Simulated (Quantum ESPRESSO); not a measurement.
# The crystal structure of ZnGeP₂

ZnGeP₂, tetragonal, space group I4̄2d (No. 122); a = 5.496 Å and c = 10.831 Å. Cell and atoms were relaxed with PBE in Quantum ESPRESSO.

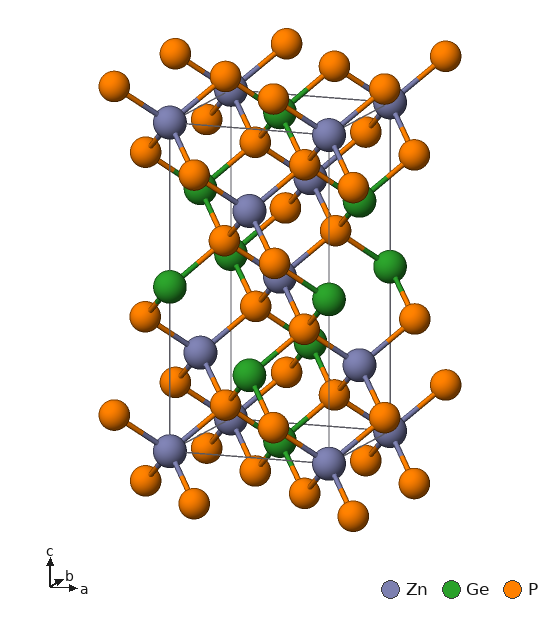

Thin lines mark the conventional cell. Atoms beyond the cell are drawn where they complete the neighbours of those inside.

## Questions

1. How many P atoms surround each Zn, and how are they arranged?
2. And seen from Ge: to which atoms is it bound?
3. And seen from P: to which atoms is it bound?

## Answers

1. Four P, at the corners of a tetrahedron, 2.38 Å away.
2. To four P.
3. To two Ge and two Zn.

Measured cost: 14 min on 4 MPI ranks of Arm Neoverse V1, shared host (Quantum ESPRESSO's pw.x, cell relaxation, PBE, ZnGeP2, 8 atoms, k-mesh 6×6×6, cutoff 612.3 eV).

[This study's Quantum ESPRESSO runs used version 7.5.]
